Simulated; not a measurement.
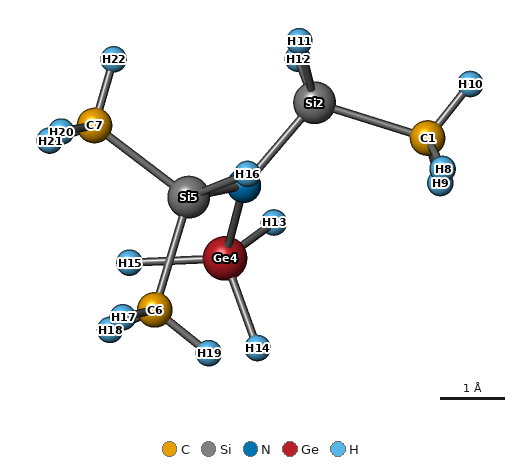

The input geometry (ball-and-stick view, seen at a tilt; atoms are numbered from 1 in the order of the input). Sticks mark near contacts.

## Run report: C3H15GeNSi2, molecular dynamics (part 1 of 3)

System: C3H15GeNSi2.
Method: UKS revPBE-d3bjatm/6-31G*.

The geometry comes from this level: PBE0-D4/def2-TZVP. Figures and captions count atoms from 1; the log counts them from 0 in places.

**Input**
```yaml
crystal:
  periodic: [false, false, false]
  atoms:
    - {symbol: C, position_ang: [1.303134, -2.508290, -1.494249]}
    - {symbol: Si, position_ang: [1.511141, -0.713163, -1.029524]}
    - {symbol: N, position_ang: [0.049541, -0.000835, -0.435971]}
    - {symbol: Ge, position_ang: [-1.284198, 0.426039, -1.639398]}
    - {symbol: Si, position_ang: [-0.121319, 0.365089, 1.255045]}
    - {symbol: C, position_ang: [-1.931944, 0.432183, 1.716779]}
    - {symbol: C, position_ang: [0.711081, 1.978518, 1.693588]}
    - {symbol: H, position_ang: [0.977501, -3.094956, -0.631813]}
    - {symbol: H, position_ang: [0.557423, -2.624207, -2.285469]}
    - {symbol: H, position_ang: [2.245876, -2.926157, -1.858048]}
    - {symbol: H, position_ang: [2.537008, -0.586776, 0.044599]}
    - {symbol: H, position_ang: [1.993662, 0.037218, -2.224923]}
    - {symbol: H, position_ang: [-0.723211, 0.154750, -3.045178]}
    - {symbol: H, position_ang: [-2.531191, -0.443240, -1.397337]}
    - {symbol: H, position_ang: [-1.666716, 1.911009, -1.495306]}
    - {symbol: H, position_ang: [0.534351, -0.731739, 2.026808]}
    - {symbol: H, position_ang: [-2.030456, 0.614459, 2.790474]}
    - {symbol: H, position_ang: [-2.457924, 1.240265, 1.199992]}
    - {symbol: H, position_ang: [-2.440900, -0.506965, 1.487780]}
    - {symbol: H, position_ang: [0.627066, 2.187299, 2.763819]}
    - {symbol: H, position_ang: [0.257428, 2.811209, 1.148661]}
    - {symbol: H, position_ang: [1.773247, 1.948388, 1.438272]}
basis:
  gaussian: {orbitals: "6-31G*"}
magnetization: {spin_polarized: true, initial_magnetization: 0}
hamiltonian: {xc: {name: revPBE}, dispersion: d3bjatm}
md: {timestep: 1 fs, n_steps: 20, ensemble: nve, temperature: 500, initial_velocities: maxwell_boltzmann, seed: 264}
```

Machine: 4 CPU threads, shared host.

Run as:
```bash
dft run in.yaml --threads 4 --pin off --events-out ev --progress --plain --max-ram 46080MiB --backend cpu
```

**What the program printed**
```
Functional definition: revPBE
  name "revPBE"
  cite "Zhang & Yang, Phys. Rev. Lett. 80, 890 (1998) doi:10.1103/PhysRevLett.80.890"
  cite "Perdew, Burke & Ernzerhof, Phys. Rev. Lett. 77, 3865 (1996) doi:10.1103/PhysRevLett.77.3865"
  parameter kappa = 1.245
  parameter beta = 0.06672455060314922
  exchange = pbe_x(kappa = kappa, mu = beta*pi^2/3)
  correlation = pbe_c(beta = beta)
2124 factors; their error is unknown
mean field evaluation 1: about -77081.2409 eV, gradient 7.1e1 eV
mean field evaluation 2: about -77025.2395 eV, gradient 1.2e2 eV
mean field evaluation 4: about -77102.8560 eV, gradient 8.7e0 eV
mean field evaluation 8: about -77103.2078 eV, gradient 1.2e-1 eV
mean field evaluation 16: about -77103.0782 eV, gradient 4.9e-4 eV
mean field -77103.07823672 eV, -2833.4858628558 hartree, gradient 1.0e-5 eV, S^2 0.000000; 0 other end points of the search recorded, 0 dependent functions left out
the calculation of the forces begins
reference -77103.07829340 eV, -2833.4858649390 hartree; 50, 50 occupied and 113, 113 virtual orbitals, 2124 factors
md step     0: t =     0.00 fs  T =   500.0 K  F+E_penalty+E_count = -77104.55488627 eV  E_kin = 1.292600 eV  conserved = -77103.26228628 eV  (32 SCF iters)
these checks for a lower state are left out or cut short: starts, cluster_reference, orbital_swaps, neighbouring_geometries, increment
2124 factors; their error is unknown
mean field -77102.97526160 eV, -2833.4820785901 hartree, gradient 2.0e-5 eV, S^2 0.000000; 0 other end points of the search recorded, 0 dependent functions left out
[... from here on the field's lines of each further geometry are left out, up to the last ...]
md step     1: t =     1.00 fs  T =   462.6 K  F+E_penalty+E_count = -77104.44939141 eV  E_kin = 1.195821 eV  conserved = -77103.25357058 eV  (30 SCF iters, 3 dispersion substeps)
md step     2: t =     2.00 fs  T =   365.7 K  F+E_penalty+E_count = -77104.18597643 eV  E_kin = 0.945485 eV  conserved = -77103.24049168 eV  (31 SCF iters, 3 dispersion substeps)
md step     3: t =     3.00 fs  T =   278.7 K  F+E_penalty+E_count = -77103.95542616 eV  E_kin = 0.720480 eV  conserved = -77103.23494661 eV  (30 SCF iters, 3 dispersion substeps)
md step     4: t =     4.00 fs  T =   236.4 K  F+E_penalty+E_count = -77103.84749655 eV  E_kin = 0.611177 eV  conserved = -77103.23631976 eV  (31 SCF iters, 3 dispersion substeps)
md step     5: t =     5.00 fs  T =   233.1 K  F+E_penalty+E_count = -77103.84340988 eV  E_kin = 0.602661 eV  conserved = -77103.24074894 eV  (30 SCF iters, 3 dispersion substeps)
md step     6: t =     6.00 fs  T =   242.2 K  F+E_penalty+E_count = -77103.87235523 eV  E_kin = 0.626113 eV  conserved = -77103.24624261 eV  (32 SCF iters, 3 dispersion substeps)
md step     7: t =     7.00 fs  T =   235.8 K  F+E_penalty+E_count = -77103.85669169 eV  E_kin = 0.609680 eV  conserved = -77103.24701205 eV  (32 SCF iters, 3 dispersion substeps)
md step     8: t =     8.00 fs  T =   218.1 K  F+E_penalty+E_count = -77103.80171682 eV  E_kin = 0.563708 eV  conserved = -77103.23800835 eV  (31 SCF iters, 3 dispersion substeps)
md step     9: t =     9.00 fs  T =   234.4 K  F+E_penalty+E_count = -77103.84077040 eV  E_kin = 0.605962 eV  conserved = -77103.23480832 eV  (32 SCF iters, 3 dispersion substeps)
md step    10: t =    10.00 fs  T =   294.5 K  F+E_penalty+E_count = -77104.01056297 eV  E_kin = 0.761266 eV  conserved = -77103.24929688 eV  (32 SCF iters, 3 dispersion substeps)
md step    11: t =    11.00 fs  T =   332.0 K  F+E_penalty+E_count = -77104.11493812 eV  E_kin = 0.858377 eV  conserved = -77103.25656155 eV  (31 SCF iters, 3 dispersion substeps)
md step    12: t =    12.00 fs  T =   307.9 K  F+E_penalty+E_count = -77104.04351805 eV  E_kin = 0.796098 eV  conserved = -77103.24742034 eV  (31 SCF iters, 3 dispersion substeps)
md step    13: t =    13.00 fs  T =   262.0 K  F+E_penalty+E_count = -77103.91508518 eV  E_kin = 0.677229 eV  conserved = -77103.23785595 eV  (31 SCF iters, 3 dispersion substeps)
md step    14: t =    14.00 fs  T =   244.1 K  F+E_penalty+E_count = -77103.86855116 eV  E_kin = 0.630945 eV  conserved = -77103.23760636 eV  (32 SCF iters, 3 dispersion substeps)
md step    15: t =    15.00 fs  T =   260.6 K  F+E_penalty+E_count = -77103.91529317 eV  E_kin = 0.673584 eV  conserved = -77103.24170919 eV  (33 SCF iters, 3 dispersion substeps)
md step    16: t =    16.00 fs  T =   289.2 K  F+E_penalty+E_count = -77103.99298669 eV  E_kin = 0.747529 eV  conserved = -77103.24545816 eV  (31 SCF iters, 3 dispersion substeps)
md step    17: t =    17.00 fs  T =   304.8 K  F+E_penalty+E_count = -77104.03680439 eV  E_kin = 0.787980 eV  conserved = -77103.24882395 eV  (31 SCF iters, 3 dispersion substeps)
md step    18: t =    18.00 fs  T =   289.3 K  F+E_penalty+E_count = -77103.99655714 eV  E_kin = 0.748004 eV  conserved = -77103.24855341 eV  (31 SCF iters, 3 dispersion substeps)
md step    19: t =    19.00 fs  T =   252.8 K  F+E_penalty+E_count = -77103.89237327 eV  E_kin = 0.653441 eV  conserved = -77103.23893208 eV  (30 SCF iters, 3 dispersion substeps)
the calculation of the forces begins
reference -77102.44227994 eV, -2833.4624918754 hartree; 50, 50 occupied and 113, 113 virtual orbitals, 2124 factors
2124 factors; their error is unknown
mean field -77102.44222184 eV, -2833.4624897403 hartree, gradient 2.2e-5 eV, S^2 0.000000; 1 other end points of the search recorded, 0 dependent functions left out
the calculation of the forces begins
reference -77102.44227994 eV, -2833.4624918754 hartree; 50, 50 occupied and 113, 113 virtual orbitals, 2124 factors
md step    20: t =    20.00 fs  T =   247.0 K  F+E_penalty+E_count = -77103.87116762 eV  E_kin = 0.638647 eV  conserved = -77103.23252073 eV  (34 SCF iters, 3 dispersion substeps)
```

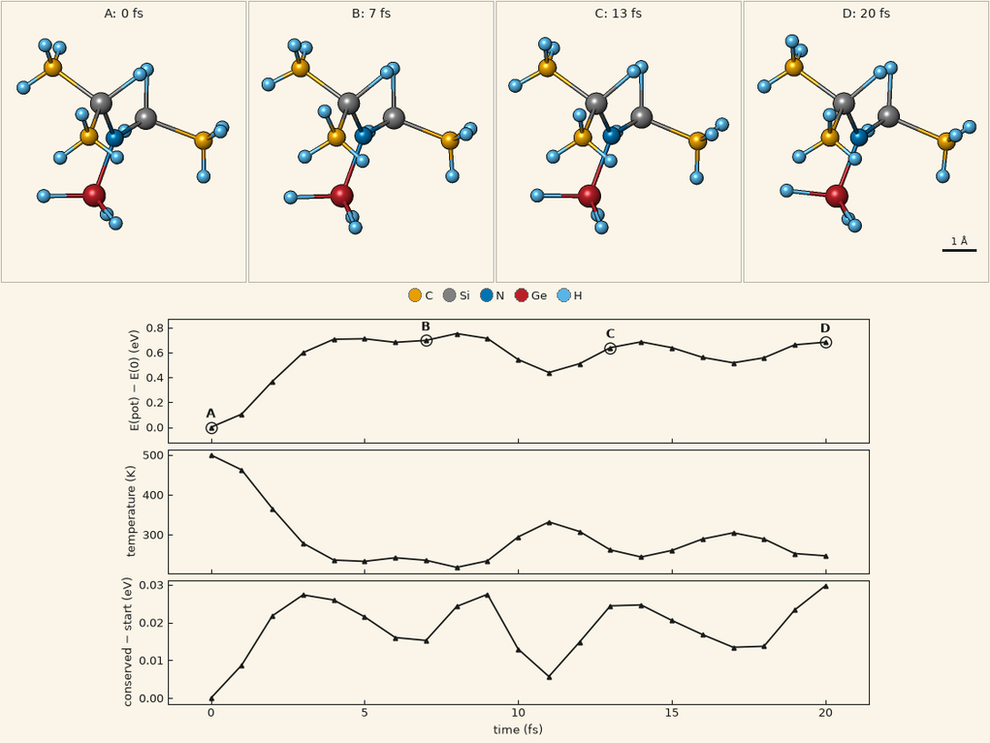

Frames of the molecular dynamics (ball-and-stick, seen at a tilt) above the curves, on which the letters mark them. The trajectory kept here has 21 frames over 20 fs. The temperature starts at 500 K, ranges from 218 to 500 K and averages 280 K over the second half. The potential energy ends 0.684 eV above its first value. The conserved quantity stays within 0.03 eV. After an unweighted best fit of the last frame on the first, the root-mean-square displacement is 0.16 Å, and H11 has moved furthest (0.28 Å).

```
Total energy: -77103.87122572 eV, -2833.5150046642 hartree
Atom 0 at     1.253777    -2.536804    -1.486415 Å, force    -1.524106     2.777291     1.591311 eV/Å
Atom 1 at     1.648506    -0.702234    -1.082591 Å, force    -1.502841    -0.669411     0.011518 eV/Å
Atom 2 at     0.098209    -0.051086    -0.449499 Å, force    -0.032028     0.067362     0.133812 eV/Å
Atom 3 at    -1.306091     0.424610    -1.644869 Å, force     1.300189    -0.506498    -1.180782 eV/Å
Atom 4 at    -0.147650     0.354661     1.277951 Å, force    -0.470981     0.483765    -0.334428 eV/Å
Atom 5 at    -2.035999     0.467126     1.780766 Å, force     0.985693     0.649191     1.122314 eV/Å
Atom 6 at     0.716106     2.015494     1.704281 Å, force     0.073942    -1.369919     0.530169 eV/Å
Atom 7 at     0.745642    -2.907812    -0.598632 Å, force    -0.348332    -0.229297     0.386339 eV/Å
Atom 8 at     0.559004    -2.522325    -2.294967 Å, force    -0.685057    -0.316389    -1.088002 eV/Å
Atom 9 at     2.081341    -3.107344    -1.633925 Å, force     2.797457    -2.070177    -0.931306 eV/Å
Atom 10 at     2.732179    -0.606727    -0.090008 Å, force     0.274707     0.154183     0.493544 eV/Å
Atom 11 at     2.077176     0.018452    -2.301022 Å, force     0.110311     0.280298    -0.333942 eV/Å
Atom 12 at    -0.751588     0.177327    -3.230914 Å, force    -0.533060     0.152272     1.537192 eV/Å
Atom 13 at    -2.634365    -0.349561    -1.405855 Å, force     0.067059    -0.058388     0.033791 eV/Å
Atom 14 at    -1.495826     1.927147    -1.431658 Å, force    -0.283498     0.477465    -0.033179 eV/Å
Atom 15 at     0.510852    -0.667993     2.130542 Å, force     0.125925    -0.376201     0.106588 eV/Å
Atom 16 at    -2.146344     0.443301     2.917476 Å, force     0.489501     0.944260    -0.858816 eV/Å
Atom 17 at    -2.529381     1.345619     1.308200 Å, force     0.079689    -0.167611     0.475089 eV/Å
Atom 18 at    -2.638465    -0.391537     1.616245 Å, force    -0.619411    -1.377483    -1.162032 eV/Å
Atom 19 at     0.767840     2.070335     2.813224 Å, force    -0.125965     0.342956    -0.223380 eV/Å
Atom 20 at     0.199612     2.853743     1.264688 Å, force    -0.313774     0.734944    -0.140874 eV/Å
Atom 21 at     1.751207     1.978029     1.338291 Å, force     0.134578     0.077389    -0.134927 eV/Å
Dipole moment:    -0.177693     0.000364     0.045060 e Å
```

**Trajectory as extended XYZ (Å, eV, eV/Å), 21 frames, from step=0 to step=20**
```
22
Properties=species:S:1:pos:R:3:forces:R:3 step=0 time_fs=0.0 energy=-77104.55489 temperature=500.0
C     1.3031   -2.5083   -1.4942    0.0183  -0.0754  -0.0294
Si    1.5111   -0.7132   -1.0295    0.4141   0.0232  -0.1434
N     0.0495   -0.0008   -0.4360   -0.1178   0.0131  -0.0990
Ge   -1.2842    0.4260   -1.6394   -0.1713   0.0496  -0.1493
Si   -0.1213    0.3651    1.2550    0.0238  -0.0947   0.3582
C    -1.9319    0.4322    1.7168   -0.0810  -0.0012   0.0334
C     0.7111    1.9785    1.6936    0.0393   0.0657   0.0272
H     0.9775   -3.0950   -0.6318   -0.1171  -0.2041   0.2800
H     0.5574   -2.6242   -2.2855   -0.2549  -0.0492  -0.2555
H     2.2459   -2.9262   -1.8580    0.3166  -0.1723  -0.1279
H     2.5370   -0.5868    0.0446    0.1748   0.0259   0.1644
H     1.9937    0.0372   -2.2249    0.1120   0.1269  -0.2047
H    -0.7232    0.1547   -3.0452    0.0899  -0.0421  -0.2539
H    -2.5312   -0.4432   -1.3973   -0.2445  -0.1509   0.0323
H    -1.6667    1.9110   -1.4953   -0.0879   0.2757   0.0150
H     0.5344   -0.7317    2.0268    0.1035  -0.1835   0.1331
H    -2.0305    0.6145    2.7905   -0.0569   0.0638   0.3649
H    -2.4579    1.2403    1.2000   -0.1759   0.2538  -0.1661
H    -2.4409   -0.5070    1.4878   -0.1794  -0.2986  -0.0779
H     0.6271    2.1873    2.7638   -0.0187   0.0906   0.3661
H     0.2574    2.8112    1.1487   -0.1409   0.2749  -0.1806
H     1.7732    1.9484    1.4383    0.3541   0.0089  -0.0869
22
Properties=species:S:1:pos:R:3:forces:R:3 step=1 time_fs=1.0 energy=-77104.44939 temperature=462.6
C     1.2975   -2.5000   -1.4871    0.7627  -1.0891  -0.9837
Si    1.5170   -0.7144   -1.0324    0.1821   0.0392  -0.1309
N     0.0623   -0.0050   -0.4299   -0.5466   0.0817  -0.3987
Ge   -1.2857    0.4257   -1.6396    0.2760  -0.2275  -0.6674
Si   -0.1209    0.3642    1.2539   -0.2375   0.0916   0.3249
C    -1.9413    0.4321    1.7256   -0.0494  -0.7590  -1.2704
C     0.7112    1.9753    1.6913   -0.0592   0.5284  -0.2469
H     0.9531   -3.0923   -0.6258    0.0417  -0.0826   0.0685
H     0.5562   -2.6367   -2.3072    0.1195   0.1106   0.2367
H     2.2762   -2.9499   -1.8806   -0.9402   0.4054   0.5062
H     2.5251   -0.5800    0.0342    0.4165   0.0178   0.3729
H     1.9795    0.0457   -2.2112    0.2225   0.2160  -0.4313
H    -0.7091    0.1610   -3.0990   -0.2047   0.0576   0.5021
H    -2.5614   -0.4047   -1.3981   -0.1598  -0.2356   0.0167
H    -1.6788    1.8965   -1.4929   -0.0622   0.4867   0.0302
H     0.5331   -0.7181    2.0276    0.1787  -0.3221   0.2357
H    -2.0172    0.6516    2.7658   -0.2174  -0.0813   1.3995
H    -2.4651    1.2470    1.2278   -0.2107   0.3638  -0.4115
H    -2.4584   -0.5226    1.4474    0.1841   0.4645   0.4051
H     0.6205    2.1801    2.7576    0.0412   0.0679   0.5460
H     0.2549    2.8378    1.1672    0.0161  -0.1284  -0.0642
H     1.7762    1.9560    1.4328    0.2466  -0.0055  -0.0392
```

Timing: the run behind this (22 atoms in its input) took 94 s (wall time) on 4 threads of AMD EPYC 7R13. The machine was shared with other jobs. The program was a development build.
